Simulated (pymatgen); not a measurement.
# LaPtSi: neutron powder diffraction

LaPtSi is tetragonal, space group I4₁md (No. 109). What is shown is a simulation from the crystal structure: neutrons of 1.225 Å, from 10° to 50°, kinematic theory, the atoms at rest. Lines under 0.5 % of the strongest are left out.

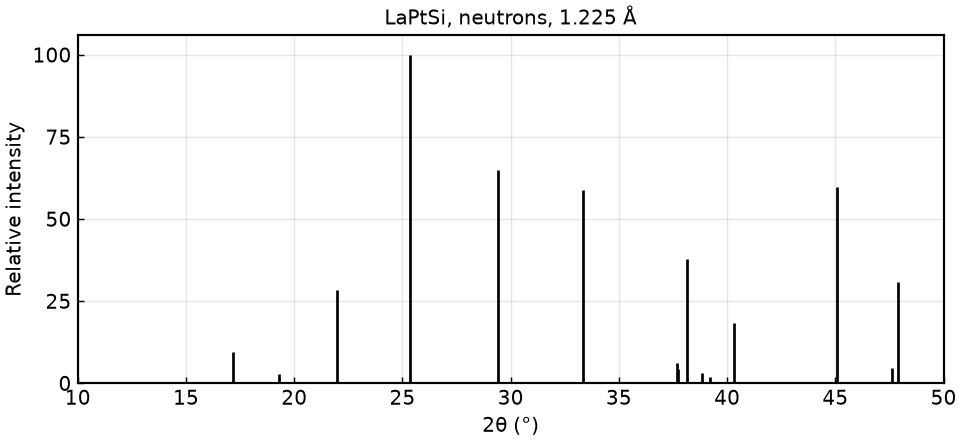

## Read from the plot

1. (200) stands at 33.34° and (004) at 19.31°. What are a and c of this tetragonal cell?
2. What d belongs to the highest line, at 2θ = 25.36°?
3. Where would the line at 45.06° stand with neutrons of 1.8 Å?

## Answers

1. (200) gives a = d√(h² + k²) = 2.135 × 2.000 = 4.27 Å; (004) gives c = 4d = 4 × 3.653 = 14.61 Å.
2. d = λ / (2 sin θ) = 1.2250 / (2 × sin 12.680°) = 2.790 Å; the planes are (112).
3. The spacing stays at 1.599 Å, so sin θ = 1.8 / (2 × 1.599) = 0.5632 and 2θ = 68.5°.

Cost of the run (pymatgen, neutron powder pattern, LaSiPt): 1.5 s of wall time on 1 thread of Arm Neoverse V1, shared host.
